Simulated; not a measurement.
# Ba$_{2}$CuP$_{2}$O$_{8}$: geometry relaxation (part 1 of 3)

- system: Ba$_{2}$CuP$_{2}$O$_{8}$ (13 atoms in the cell)
- method: DFT r2SCAN, scalar-relativistic, plane waves, PAW, spin-polarised

The structure derives from a Materials Project entry. Figures and captions count atoms from 1; the log counts them from 0 in places.

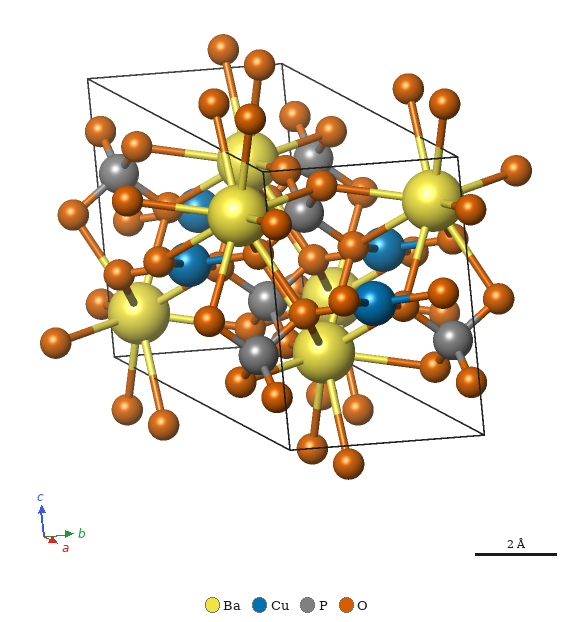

The input geometry (ball-and-stick view of the cell 2 times as large as that of the calculation, set on its symmetry axes, seen slightly off an axis; bonded neighbours outside the cell are drawn too).

**Input file**
```yaml
crystal:
  lattice:
    - [6.1355169457, -2.5955251761, 0.0030911508]
    - [6.1355169457, 2.5955251761, 0.0030911508]
    - [-1.8738381917, 0.0, 6.7239663905]
  atoms:
    - { symbol: Ba, position: [0.8270690014, 0.8270690014, 0.7850552841] }
    - { symbol: Ba, position: [0.1729309986, 0.1729309986, 0.2149447159] }
    - { symbol: Cu, position: [0.5, 0.5, 0.5], spin: 1.0 }
    - { symbol: P, position: [0.8663566176, 0.8663566176, 0.2965866596] }
    - { symbol: P, position: [0.1336433824, 0.1336433824, 0.7034133404] }
    - { symbol: O, position: [0.8785593847, 0.3669816438, 0.5645855923] }
    - { symbol: O, position: [0.6330183562, 0.1214406153, 0.4354144077] }
    - { symbol: O, position: [0.1214406153, 0.6330183562, 0.4354144077] }
    - { symbol: O, position: [0.3669816438, 0.8785593847, 0.5645855923] }
    - { symbol: O, position: [0.743723918, 0.743723918, 0.1585042252] }
    - { symbol: O, position: [0.0473405826, 0.0473405826, 0.8261307625] }
    - { symbol: O, position: [0.9526594174, 0.9526594174, 0.1738692375] }
    - { symbol: O, position: [0.256276082, 0.256276082, 0.8414957748] }
basis:
  ecutwfc: 500
  ecutrho_ratio: 4
kpoints:
  mp_grid: { grid: [6, 6, 4] }
hamiltonian:
  xc: r2scan
scf:
  occupations: { method: gaussian, width: 0.05 }
output:
  forces: true
  stress: true
  eigenvalues: true
  populations: true
magnetization:
  spin_polarized: true
relax:
  f_tol: 0.02
  max_steps: 40
  cell: { stress_tol: 0.2, fix: [volume] }
```

Command:
```bash
dft run input.yaml --threads 8 --pin off --max-ram 22528MiB --backend cpu --events-out ev --progress --plain --runs-dir out
```

**The program's output**
```
Engine: dft, x86_64-unknown-linux-gnu
Pseudopotentials: kind: paw
Pseudopotential: Ba, paw, valence charge 10, recommended cutoff 500 eV (meta_gga), Ba.paw
Pseudopotential: Cu, paw, valence charge 19, recommended cutoff 500 eV (meta_gga), Cu.paw
Pseudopotential: P, paw, valence charge 5, recommended cutoff 500 eV (meta_gga), P.paw
Pseudopotential: O, paw, valence charge 6, recommended cutoff 500 eV (meta_gga), O.paw
Functional definition: r2SCAN
  parameter k0 = 0.174
  parameter k1 = 0.065
  parameter a1 = 4.9479
  exchange = r2scan_x(k0 = k0, k1 = k1, a1 = a1)
  correlation = r2scan_c
Crystal: 13 atoms, lattice volume = 214.187 Å³
Basis set: ecut = 500 eV, 5433 PW (Γ), exchange–correlation on 200×200×216 points (64 copies of the dense FFT grid, shifted against one another)
Bands: 62, of which v1, the nominal top of the filled ones, is band 49 counted from 1 (48 counted from 0)
Symmetry: 4 space group operations
Space group: C2/m (ITA 12), of the structure as read, at distance tolerance 6.0e-5 Å
Magnetic group: BNS 12.58 (UNI 65), of the structure as read, at distance tolerance 6.0e-5 Å
k-points: 47 of 144
Non-local potential: Ba, projectors of the file, l = 0: 3, l = 1: 2, l = 2: 2, l = 3: 2
Non-local potential: Cu, projectors of the file, l = 0: 3, l = 1: 2, l = 2: 3, l = 3: 1
Non-local potential: P, projectors of the file, l = 0: 2, l = 1: 2, l = 2: 2
Non-local potential: O, projectors of the file, l = 0: 2, l = 1: 2, l = 2: 1
PAW form: soft (Blöchl's): semilocal exchange-correlation on the pseudo side does not see the compensation charge
PAW frozen core: Ba, regenerated for the run's functional (the file was generated under x = pbe(κ = 0.804, μ = 0.2195149727645171), c = pbe(β = 0.06672455060314922))
PAW frozen core: Cu, regenerated for the run's functional (the file was generated under x = pbe(κ = 0.804, μ = 0.2195149727645171), c = pbe(β = 0.06672455060314922))
PAW frozen core: P, regenerated for the run's functional (the file was generated under x = pbe(κ = 0.804, μ = 0.2195149727645171), c = pbe(β = 0.06672455060314922))
PAW frozen core: O, regenerated for the run's functional (the file was generated under x = pbe(κ = 0.804, μ = 0.2195149727645171), c = pbe(β = 0.06672455060314922))
PAW one-centre angular grid: Ba, 302 points (default); XC on 160 Gauss nodes
PAW one-centre angular grid: Cu, 590 points (default); XC on 160 Gauss nodes
PAW one-centre angular grid: P, 302 points (default); XC on 160 Gauss nodes
PAW one-centre angular grid: O, 302 points (default); XC on 160 Gauss nodes
Initial density: superposition of atomic densities (chi_scale 0.1, normalization cell, long waves kept (reshape's long-wave potential 0.05 eV rms))
Starting moments: Σ|m| = 1 μB on 1 of 13 sites
Initial wavefunctions: pseudopotential atomic-orbital guess
Functional: x = r2scan, c = r2scan; τ floored in thin density (d = 2e-4 eV/Å³)
SCF iter   1: F=—  HF=-24643.683001 eV  |F-HF|=—  |Δ(HF+E_count)|=         —  Δρ=4.07e-2 (↑3.13e-2 ↓4.07e-2)  dr2=1.31e1  dr2_τ=2.88e-1  dr2_m=4.30e-1  M=0.896 μB ∫|m|=0.947 μB  β_m=0.30  ethr=3.10e-3  ⟨swp⟩=16.1  Hψ=41713  notcnv=0  defer=47
preconditioner: auto → Kerker (q_TF=auto, 2.391 Å⁻¹)  [metal: Δε(μ)=0.006 eV  Ē_g=14.057 eV  σ=0.050 eV  W_gap=0.07  n_scr=46 (ndim 8)  ℏωp=23.4 eV  f_vac=0.064  D(μ)=2.46/eV (n_scr^D=10)]
spin=Collinear: Kerker preconditioning applied to the charge; magnetization (m = ρ↑ − ρ↓) channel mixes plain (no charge-response kernel on spin).
SCF iter   2: F=—  HF=-24642.524070 eV  |F-HF|=—  |Δ(HF+E_count)|=    1.16e0  Δρ=2.62e-2 (↑2.36e-2 ↓2.62e-2)  dr2=7.91e0  dr2_τ=3.22e-2  dr2_m=1.13e-1  M=1.000 μB ∫|m|=1.072 μB  β_m=0.30  ethr=3.10e-3  ⟨swp⟩=3.1  Hψ=10493  notcnv=0  defer=601  κ⁻¹=1.0e0(r=1)
preconditioner: auto → Resta (q_TF=auto, 2.391 Å⁻¹)  ε∞=3.8  [insulator: Δε(μ)=0.396 eV  Ē_g=14.063 eV  σ=0.050 eV  W_gap=1.00  n_scr=46 (ndim 8)  ℏωp=23.4 eV  f_vac=0.069  D(μ)=0.00/eV (n_scr^D=0)  ε∞_Penn≈3.8]
spin=Collinear: Resta preconditioning applied to the charge; magnetization (m = ρ↑ − ρ↓) channel mixes plain (no charge-response kernel on spin).
SCF iter   3: F=—  HF=-24641.509363 eV  |F-HF|=—  |Δ(HF+E_count)|=    1.01e0  Δρ=1.55e-2 (↑1.27e-2 ↓1.55e-2)  dr2=2.56e0  dr2_τ=2.12e-2  dr2_m=6.35e-2  M=1.000 μB ∫|m|=1.085 μB  β_m=0.30  ethr=3.10e-3  ⟨swp⟩=5.0  Hψ=10920  notcnv=0  defer=596  κ⁻¹=3.4e-1(r=2)
SCF iter   4: F=—  HF=-24641.109921 eV  |F-HF|=—  |Δ(HF+E_count)|=   3.99e-1  Δρ=7.39e-3 (↑7.18e-3 ↓7.39e-3)  dr2=5.59e-1  dr2_τ=8.01e-3  dr2_m=2.91e-2  M=1.000 μB ∫|m|=1.098 μB  β_m=0.30  ethr=2.64e-3  ⟨swp⟩=5.7  Hψ=11411  notcnv=0  defer=595  κ⁻¹=4.6e-2(r=3)
SCF iter   5: F=—  HF=-24641.072690 eV  |F-HF|=—  |Δ(HF+E_count)|=   3.72e-2  Δρ=4.82e-3 (↑4.82e-3 ↓3.77e-3)  dr2=1.21e-1  dr2_τ=2.56e-3  dr2_m=1.54e-2  M=1.000 μB ∫|m|=1.108 μB  β_m=1.00  ethr=5.76e-4  ⟨swp⟩=6.2  Hψ=12657  notcnv=0  defer=605  κ⁻¹=1.5e-3(r=4)
SCF iter   6: F=—  HF=-24641.099831 eV  |F-HF|=—  |Δ(HF+E_count)|=   2.71e-2  Δρ=2.67e-3 (↑1.19e-3 ↓2.67e-3)  dr2=2.56e-2  dr2_τ=2.62e-4  dr2_m=2.05e-3  M=1.000 μB ∫|m|=1.134 μB  β_m=0.30  ethr=1.25e-4  ⟨swp⟩=5.6  Hψ=14613  notcnv=0  defer=609  κ⁻¹=2.7e-4(r=5)
SCF iter   7: F=—  HF=-24641.113611 eV  |F-HF|=—  |Δ(HF+E_count)|=   1.38e-2  Δρ=1.06e-3 (↑6.43e-4 ↓1.06e-3)  dr2=5.63e-3  dr2_τ=1.47e-4  dr2_m=4.81e-4  M=1.000 μB ∫|m|=1.137 μB  β_m=1.00  ethr=2.64e-5  ⟨swp⟩=2.2  Hψ=9558  notcnv=0  defer=605  κ⁻¹=9.5e-5(r=6)
SCF iter   8: F=—  HF=-24641.120544 eV  |F-HF|=—  |Δ(HF+E_count)|=   6.93e-3  Δρ=4.57e-4 (↑2.60e-4 ↓4.57e-4)  dr2=6.59e-4  dr2_τ=9.64e-6  dr2_m=8.21e-5  M=1.000 μB ∫|m|=1.146 μB  β_m=1.00  ethr=5.80e-6  ⟨swp⟩=2.1  Hψ=9336  notcnv=0  defer=605  κ⁻¹=1.1e-5(r=7)
SCF iter   9: F=—  HF=-24641.123704 eV  |F-HF|=—  |Δ(HF+E_count)|=   3.16e-3  Δρ=4.13e-4 (↑2.26e-4 ↓4.13e-4)  dr2=6.53e-4  dr2_τ=6.18e-6  dr2_m=2.70e-5  M=1.000 μB ∫|m|=1.148 μB  β_m=1.00  ethr=6.79e-7  ⟨swp⟩=3.0  Hψ=10497  notcnv=0  defer=605  κ⁻¹=2.9e-6(r=8)
SCF iter  10: F=—  HF=-24641.125433 eV  |F-HF|=—  |Δ(HF+E_count)|=   1.73e-3  Δρ=8.96e-5 (↑8.95e-5 ↓8.96e-5)  dr2=7.12e-5  dr2_τ=1.67e-6  dr2_m=5.45e-7  M=1.000 μB ∫|m|=1.148 μB  β_m=0.30  ethr=6.74e-7  ⟨swp⟩=2.3  Hψ=8984  notcnv=0  defer=605  κ⁻¹=1.7e-6(r=8)
SCF iter  11: F=—  HF=-24641.126157 eV  |F-HF|=—  |Δ(HF+E_count)|=   7.24e-4  Δρ=1.01e-4 (↑5.78e-5 ↓1.01e-4)  dr2=4.94e-5  dr2_τ=3.04e-7  dr2_m=2.26e-6  M=1.000 μB ∫|m|=1.148 μB  β_m=1.00  ethr=7.34e-8  ⟨swp⟩=2.9  Hψ=10906  notcnv=0  defer=605  κ⁻¹=6.9e-7(r=8)
SCF iter  12: F=—  HF=-24641.126605 eV  |F-HF|=—  |Δ(HF+E_count)|=   4.47e-4  Δρ=1.55e-4 (↑7.05e-5 ↓1.55e-4)  dr2=6.67e-5  dr2_τ=3.47e-7  dr2_m=4.04e-6  M=1.000 μB ∫|m|=1.148 μB  β_m=0.30  ethr=5.09e-8  ⟨swp⟩=3.0  Hψ=10607  notcnv=0  defer=605  κ⁻¹=7.3e-6(r=8)
SCF iter  13: F=—  HF=-24641.126838 eV  |F-HF|=—  |Δ(HF+E_count)|=   2.34e-4  Δρ=1.75e-5 (↑1.75e-5 ↓1.66e-5)  dr2=5.85e-7  dr2_τ=1.12e-7  dr2_m=3.47e-7  M=1.000 μB ∫|m|=1.148 μB  β_m=1.00  ethr=5.09e-8  ⟨swp⟩=2.3  Hψ=10059  notcnv=0  defer=605  κ⁻¹=2.0e-5(r=8)
SCF iter  14: F=—  HF=-24641.126963 eV  |F-HF|=—  |Δ(HF+E_count)|=   1.24e-4  Δρ=1.93e-5 (↑1.93e-5 ↓1.48e-5)  dr2=9.14e-7  dr2_τ=1.06e-8  dr2_m=1.07e-7  M=1.000 μB ∫|m|=1.148 μB  β_m=1.00  ethr=6.03e-10  ⟨swp⟩=3.5  Hψ=11990  notcnv=0  defer=605  κ⁻¹=4.3e-6(r=8)
SCF iter  15: F=—  HF=-24641.127031 eV  |F-HF|=—  |Δ(HF+E_count)|=   6.79e-5  Δρ=2.93e-5 (↑1.51e-5 ↓2.93e-5)  dr2=2.36e-6  dr2_τ=1.87e-8  dr2_m=3.96e-7  M=1.000 μB ∫|m|=1.148 μB  β_m=1.20  ethr=6.03e-10  ⟨swp⟩=3.0  Hψ=10388  notcnv=0  defer=605
Mixer restart at iter 15: flushing history
spin-set hold released at iteration 15 (settled: charge residual and site-moment steps within their bounds): the magnetisation degrees of freedom join the quasi-Newton model from the next iteration; the mixer history was flushed
SCF iter  16: F=—  HF=-24641.127065 eV  |F-HF|=—  |Δ(HF+E_count)|=   3.44e-5  Δρ=1.58e-5 (↑1.53e-5 ↓1.58e-5)  dr2=1.41e-6  dr2_τ=9.43e-9  dr2_m=4.40e-9  M=1.000 μB ∫|m|=1.148 μB  β_m=1.20  ethr=6.03e-10  ⟨swp⟩=3.0  Hψ=11074  notcnv=0  defer=605  κ⁻¹=1.0e0(r=1)
SCF iter  17: F=—  HF=-24641.127093 eV  |F-HF|=—  |Δ(HF+E_count)|=   2.84e-5  Δρ=1.62e-5 (↑1.14e-5 ↓1.62e-5)  dr2=1.27e-6  dr2_τ=6.66e-9  dr2_m=6.59e-8  M=1.000 μB ∫|m|=1.148 μB  β_m=1.20  ethr=6.03e-10  ⟨swp⟩=2.9  Hψ=10429  notcnv=0  defer=605  κ⁻¹=8.9e-2(r=2)
SCF iter  18: F=—  HF=-24641.127104 eV  |F-HF|=—  |Δ(HF+E_count)|=   1.07e-5  Δρ=1.01e-5 (↑7.89e-6 ↓1.01e-5)  dr2=8.29e-7  dr2_τ=2.64e-9  dr2_m=5.56e-9  M=1.000 μB ∫|m|=1.148 μB  β_m=1.20  ethr=6.03e-10  ⟨swp⟩=3.9  Hψ=12645  notcnv=0  defer=605  κ⁻¹=1.9e-2(r=3)
SCF iter  19: F=—  HF=-24641.127107 eV  |F-HF|=—  |Δ(HF+E_count)|=   2.59e-6  Δρ=5.29e-6 (↑5.03e-6 ↓5.29e-6)  dr2=3.14e-7  dr2_τ=1.08e-9  dr2_m=6.39e-10  M=1.000 μB ∫|m|=1.148 μB  β_m=1.20  ethr=6.03e-10  ⟨swp⟩=2.1  Hψ=8792  notcnv=0  defer=605  κ⁻¹=1.7e-2(r=4)
SCF iter  20: F=-24641.127110 eV  HF=-24641.127110 eV  |F-HF|=2.94e-8  |Δ(HF+E_count)|=   3.35e-6  Δρ=4.71e-6 (↑2.31e-6 ↓4.71e-6)  dr2=5.96e-8  dr2_τ=2.52e-10  dr2_m=3.59e-9  M=1.000 μB ∫|m|=1.148 μB  ethr=1.03e-10  ⟨swp⟩=24.3  Hψ=49119  notcnv=0
SCF 1 converged in 20 iterations: F = -24641.127110 eV  dr2 = 5.96e-8
  greatest PAW one-centre occupation: 1.000 electrons in one spin orbital (limit 2), on the Cu atom at site 2 (counted from 0), in its partial waves of l = 0
relax step   1: F+E_penalty+E_count = -24641.12711000 eV  Δ(F+E_penalty+E_count) = +0.000e0 eV  max|allowed force component| = 5.610e-1 eV/Å  Δτ_max = 0.0000 Å  P = -3.474 GPa  Ω = 214.187 Å³  fix = [volume]  reactions: volume -3.474 GPa  (20 SCF iters, dr2 threshold 1.00e-7 eV, accepted)
Basis set: ecut = 500 eV, 5439 PW (Γ), exchange–correlation on 200×200×216 points (64 copies of the dense FFT grid, shifted against one another)
Initial density: handed on by an earlier stage of this run
Starting moments: Σ|m| = 1 μB on 1 of 13 sites; this step starts from the density that it was given
Initial wavefunctions: those handed on with the density
iter 1 solved again at ethr=4.18e-5 eV; its pass at ethr=3.10e-3 eV (dr2=4.06e-2 eV) is discarded
```

The r2SCAN fixed-volume relaxation behind this (13 atoms in its input) took 97 s (wall time) on 8 threads of Intel Xeon 6975P-C (Granite Rapids), with a peak memory of 2.5 GiB. The host was shared, and the program was a development build.
